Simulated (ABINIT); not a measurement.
# ScB$_{2}$: positron calculation (part 1 of 2)

- system: ScB$_{2}$ (P6/mmm, 3 atoms in the cell)
- method: Kohn-Sham DFT of a periodic cell, PBEsol, JTH PAW PBE v2.0, no spin polarisation (ABINIT 10.8.3)

The structure derives from an entry of the Crystallography Open Database.

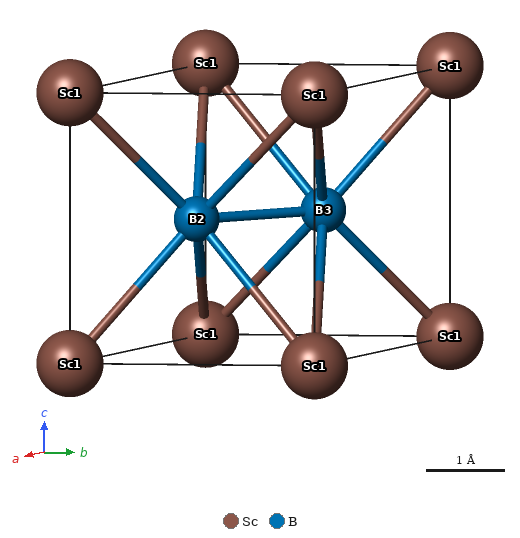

**Figure 1.** The structure (ball-and-stick view of the cell of the calculation, seen at an oblique angle; atoms are numbered from 1 in the order of the input). An atom can appear more than once, as a periodic image.

## Input
```
# Datasets
ndtset 2

# Pseudopotentials
pp_dirpath "./"
pseudos "Sc.GGA_PBE-JTH.xml, B.GGA_PBE-JTH.xml"

# Structure
acell 3*1.0
rprim
     5.9526372926     0.0000000000     0.0000000000
    -2.9763186463     5.1551351148     0.0000000000
     0.0000000000     0.0000000000     6.6518359587
ntypat 2
znucl 21 5
natom 3
typat 1 2 2
xred
            0.0            0.0            0.0
            2/3            1/3            1/2
            1/3            2/3            1/2

# Plane-wave basis
ecut 353.748021 eV
pawecutdg 26.0

# Exchange and correlation
ixc -116133

# SCF cycle
nstep 80

# Output
iomode 3
prteig 0
prtebands 0
prtwf 0

# Dataset 1: electrons
kptopt1 1
ngkpt1 7 7 6
nshiftk1 1
shiftk1 0.0 0.0 0.0
nband1 13
occopt1 3
tsmear1 0.00183747
tolvrs1 1.0e-10
prtden1 1

# Dataset 2: positron in the electrons' density
positron2 1
ixcpositron2 11
getden2 1
kptopt2 0
nkpt2 1
kpt2 0.0 0.0 0.0
nband2 1
occopt2 2
occ2 1.0
posocc2 1.0
toldfe2 1.0e-7
nline2 10
nnsclo2 2
optforces2 0
optstress2 0
prtden2 0
```

Command:
```bash
abinit run.abi > log 2>&1
```

## What the program printed
```
.Version 10.8.3 of ABINIT
 DATASET    1 : space group P6/m m m (#191); Bravais hP (primitive hexag.)
================================================================================
 Values of the parameters that define the memory need for DATASET  1.
     intxc =       0    ionmov =       0      iscf =      17    lmnmax =      18
     lnmax =       6     mgfft =      24  mpssoang =       3    mqgrid =    3001
     natom =       3  nloc_mem =       2    nspden =       1   nspinor =       1
    nsppol =       1      nsym =      24    n1xccc =       1    ntypat =       2
    occopt =       3   xclevel =       2
       mpw =         464          nfft =        9600          nkpt =          32
 PAW method is used; the additional fine FFT grid is defined by:
   mgfftf=        32    nfftf =     28800
================================================================================
================================================================================

 DATASET    2 : space group P6/m m m (#191); Bravais hP (primitive hexag.)
================================================================================
 Values of the parameters that define the memory need for DATASET  2.
     intxc =       0    ionmov =       0      iscf =      17    lmnmax =      18
     lnmax =       6     mgfft =      24  mpssoang =       3    mqgrid =    3001
     natom =       3  nloc_mem =       2    nspden =       1   nspinor =       1
    nsppol =       1      nsym =      24    n1xccc =       1    ntypat =       2
    occopt =       2   xclevel =       2
       mpw =         228          nfft =        9600          nkpt =           1
 PAW method is used; the additional fine FFT grid is defined by:
   mgfftf=        32    nfftf =     28800
================================================================================
================================================================================

--------------------------------------------------------------------------------
------------- Echo of variables that govern the present computation ------------
--------------------------------------------------------------------------------
 -outvars: echo values of preprocessed input variables --------
            acell      1.0000000000E+00  1.0000000000E+00  1.0000000000E+00 Bohr
              amu      4.49559100E+01  1.08110000E+01
             ecut      1.30000000E+01 Hartree
           getden1          0
           getden2          1
              ixc     -116133
      ixcpositron1          1
      ixcpositron2         11
           jdtset        1    2
           kptopt1          1
           kptopt2          0
         kptrlatt        7    0    0      0    7    0      0    0    6
          kptrlen1     3.99110158E+01
          kptrlen2     3.00000000E+01
            natom           3
            nband1         13
            nband2          1
           ndtset           2
            ngfft          20      20      24
          ngfftdg          30      30      32
             nkpt1         32
             nkpt2          1
            nline1          4
            nline2         10
           nnsclo1          0
           nnsclo2          2
            nstep          80
             nsym          24
           ntypat           2
           occopt1          3
           occopt2          2
        optforces1          2
        optforces2          0
        optstress1          1
        optstress2          0
        pawecutdg      2.60000000E+01 Hartree
         positron1          0
         positron2          1
           prtden1          1
           prtden2          0
        prtebands           0
           prteig           0
            prtwf           0
            rprim      5.9526372926E+00  0.0000000000E+00  0.0000000000E+00
                      -2.9763186463E+00  5.1551351148E+00  0.0000000000E+00
                       0.0000000000E+00  0.0000000000E+00  6.6518359587E+00
           shiftk1     0.00000000E+00  0.00000000E+00  0.00000000E+00
           shiftk2     5.00000000E-01  5.00000000E-01  5.00000000E-01
          spgroup         191
           toldfe1     0.00000000E+00 Hartree
           toldfe2     1.00000000E-07 Hartree
           tolvrs1     1.00000000E-10
           tolvrs2     0.00000000E+00
           tsmear1     1.83747000E-03 Hartree
           tsmear2     1.00000000E-02 Hartree
            typat      1  2  2
           useylm           1
           xangst      0.0000000000E+00  0.0000000000E+00  0.0000000000E+00
                       1.5749999989E+00  9.0932667334E-01  1.7599999988E+00
                       2.0047254347E-17  1.8186533467E+00  1.7599999988E+00
            xcart      0.0000000000E+00  0.0000000000E+00  0.0000000000E+00
                       2.9763186463E+00  1.7183783716E+00  3.3259179794E+00
                       3.7883820292E-17  3.4367567432E+00  3.3259179794E+00
             xred      0.0000000000E+00  0.0000000000E+00  0.0000000000E+00
                       6.6666666667E-01  3.3333333333E-01  5.0000000000E-01
                       3.3333333333E-01  6.6666666667E-01  5.0000000000E-01
            znucl       21.00000    5.00000

================================================================================

 chkinp: Checking input parameters for consistency, jdtset=   1.

 chkinp: Checking input parameters for consistency, jdtset=   2.

================================================================================
== DATASET  1 ==================================================================

--- !DatasetInfo
iteration_state: {dtset: 1, }
dimensions: {natom: 3, nkpt: 32, mband: 13, nsppol: 1, nspinor: 1, nspden: 1, mpw: 464, }
cutoff_energies: {ecut:  13.0, pawecutdg:  26.0, }
electrons: {nelect:   1.70000000E+01, charge:   0.00000000E+00, occopt:   3.00000000E+00, tsmear:   1.83747000E-03, }
meta: {optdriver: 0, ionmov: 0, optcell: 0, iscf: 17, paral_kgb: 0, }
...

 Real(R)+Recip(G) space primitive vectors, cartesian coordinates (Bohr,Bohr^-1):
 R(1)=  5.9526373  0.0000000  0.0000000  G(1)=  0.1679928  0.0969907  0.0000000
 R(2)= -2.9763186  5.1551351  0.0000000  G(2)=  0.0000000  0.1939813  0.0000000
 R(3)=  0.0000000  0.0000000  6.6518360  G(3)=  0.0000000  0.0000000  0.1503344
 Unit cell volume ucvol=  2.0412256E+02 bohr^3
 Angles (23,13,12)=  9.00000000E+01  9.00000000E+01  1.20000000E+02 degrees

 Coarse grid specifications (used for wave-functions):

 getcut: wavevector=  0.0000  0.0000  0.0000  ngfft=  20  20  24
         ecut(hartree)=     13.000   => boxcut(ratio)=   2.07006

 Fine grid specifications (used for densities):

 getcut: wavevector=  0.0000  0.0000  0.0000  ngfft=  30  30  32
         ecut(hartree)=     26.000   => boxcut(ratio)=   2.09583

--- Pseudopotential description ------------------------------------------------
- pspini: atom type   1  psp file is ./Sc.GGA_PBE-JTH.xml
 Pseudopotential format is: paw10
 basis_size (lnmax)=  6 (lmn_size= 18), orbitals=   0   0   1   1   2   2
 Spheres core radius: rc_sph= 2.41050872
 Shapefunction is BESSEL type: shapef(r,l)=aa(1,l)*jl(q(1,l)*r)+aa(2,l)*jl(q(2,l)*r)
 Radius for shape functions =  2.10063212
 Compensation charge density is not taken into account in XC energy/potential

- pspini: atom type   2  psp file is ./B.GGA_PBE-JTH.xml
 Pseudopotential format is: paw10
 basis_size (lnmax)=  4 (lmn_size=  8), orbitals=   0   0   1   1
 Spheres core radius: rc_sph= 1.70616958
 Shapefunction is SIN type: shapef(r)=[sin(pi*r/rshp)/(pi*r/rshp)]**2
 Radius for shape functions =  1.40269776
 Compensation charge density is not taken into account in XC energy/potential

   4.09288992E+02                                ecore*ucvol(ha*bohr**3)
--------------------------------------------------------------------------------

================================================================================

--- !BeginCycle
iteration_state: {dtset: 1, }
solver: {iscf: 17, nstep: 80, nline: 4, wfoptalg: 10, }
tolerances: {tolvrs: 1.00E-10, }
...

     iter   Etot(hartree)      deltaE(h)  residm     nres2
 ETOT  1  -52.617285671080    -5.262E+01 3.526E-01 5.004E+00
 ETOT  2  -52.775748787962    -1.585E-01 1.831E-01 8.385E-01
 ETOT  3  -52.775208013769     5.408E-04 2.822E-02 2.066E-01
 ETOT  4  -52.775033450297     1.746E-04 4.026E-03 4.573E-04
 ETOT  5  -52.775052591135    -1.914E-05 3.089E-03 2.670E-04
 ETOT  6  -52.775053819715    -1.229E-06 3.766E-03 8.139E-06
 ETOT  7  -52.775053872559    -5.284E-08 2.106E-03 9.737E-07
 ETOT  8  -52.775053873072    -5.125E-10 2.652E-03 1.868E-07
 ETOT  9  -52.775053873536    -4.647E-10 7.804E-04 5.566E-09
 ETOT 10  -52.775053873564    -2.754E-11 1.053E-03 3.887E-09
 ETOT 11  -52.775053873551     1.313E-11 4.712E-04 5.840E-11

 At SCF step   11       nres2   =  5.84E-11 < tolvrs=  1.00E-10 =>converged.

 Cartesian components of stress tensor (hartree/bohr^3)
  sigma(1 1)=  1.63676687E-04  sigma(3 2)=  0.00000000E+00
  sigma(2 2)=  1.63676688E-04  sigma(3 1)=  0.00000000E+00
  sigma(3 3)=  1.43369994E-04  sigma(2 1)=  0.00000000E+00

--- !ResultsGS
iteration_state: {dtset: 1, }
comment   : Summary of ground state results
lattice_vectors:
- [  5.9526373,   0.0000000,   0.0000000, ]
- [ -2.9763186,   5.1551351,   0.0000000, ]
- [  0.0000000,   0.0000000,   6.6518360, ]
lattice_lengths: [   5.95264,    5.95264,    6.65184, ]
lattice_angles: [ 90.000,  90.000, 120.000, ] # degrees, (23, 13, 12)
lattice_volume:   2.0412256E+02
convergence: {deltae:  1.313E-11, res2:  5.840E-11, residm:  4.712E-04, diffor: null, }
etotal    :  -5.27750539E+01
entropy   :   0.00000000E+00
fermie    :   3.17427668E-01
cartesian_stress_tensor: # hartree/bohr^3
- [  1.63676687E-04,   0.00000000E+00,   0.00000000E+00, ]
- [  0.00000000E+00,   1.63676688E-04,   0.00000000E+00, ]
- [  0.00000000E+00,   0.00000000E+00,   1.43369994E-04, ]
pressure_GPa:  -4.6164E+00
xred      :
- [  0.0000E+00,   0.0000E+00,   0.0000E+00, Sc]
- [  6.6667E-01,   3.3333E-01,   5.0000E-01,  B]
- [  3.3333E-01,   6.6667E-01,   5.0000E-01,  B]
cartesian_forces: # hartree/bohr
- [  1.50781639E-29,   8.70538199E-30,  -0.00000000E+00, ]
- [  6.03126556E-29,   3.48215280E-29,  -0.00000000E+00, ]
- [ -7.53908195E-29,  -4.35269100E-29,  -0.00000000E+00, ]
force_length_stats: {min:   1.74107640E-29, max:   8.70538199E-29, mean:   5.80358799E-29, }
...

 Integrated electronic density in atomic spheres:
 ------------------------------------------------
 Atom  Sphere_radius  Integrated_density
    1        2.41051          9.36071141
    2        1.70617          1.77452184
    3        1.70617          1.77452184

================================================================================

 ----iterations are completed or convergence reached----
```

Time and hardware: the ABINIT run behind this (3 atoms in its input) needed 8.4 s of wall time on one thread of Arm Neoverse V1. The host was shared with other jobs, which can slow a run.
